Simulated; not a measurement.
# Free energy of MgO against volume

Periclase (MgO), cubic, space group Fm3̄m (No. 225). Phonons at six volumes (LDA) give the vibrational free energy that is added to the static energy. Triangles mark the minima; the curves are shifted so that they don't overlap.

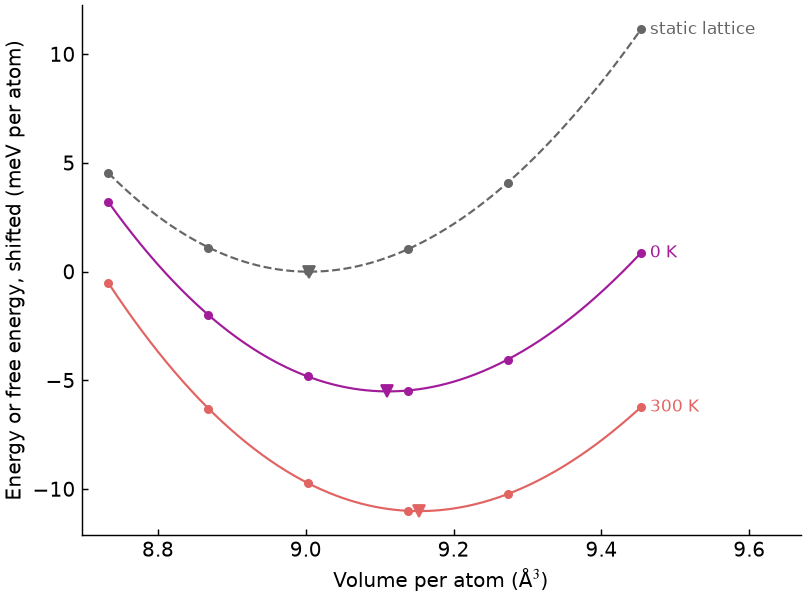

Zero-point vibrations alone move the best volume from 9.00 to 9.11 Å³ per atom, by 1.18 %. At 300 K the minimum lies at 9.15 Å³, 0.5 % above that at 0 K. Where phonons soften on expansion, a larger volume gains entropy, and with temperature that outweighs the elastic cost.

Unless a measurement is named, the values are calculated.

Measured cost: 34 s on 8 threads of Arm Neoverse V2, shared host (DFPT phonons, LDA, MgO, 2 atoms, k-mesh 12×12×12, cutoff 420 eV, q-mesh 4×4×4).
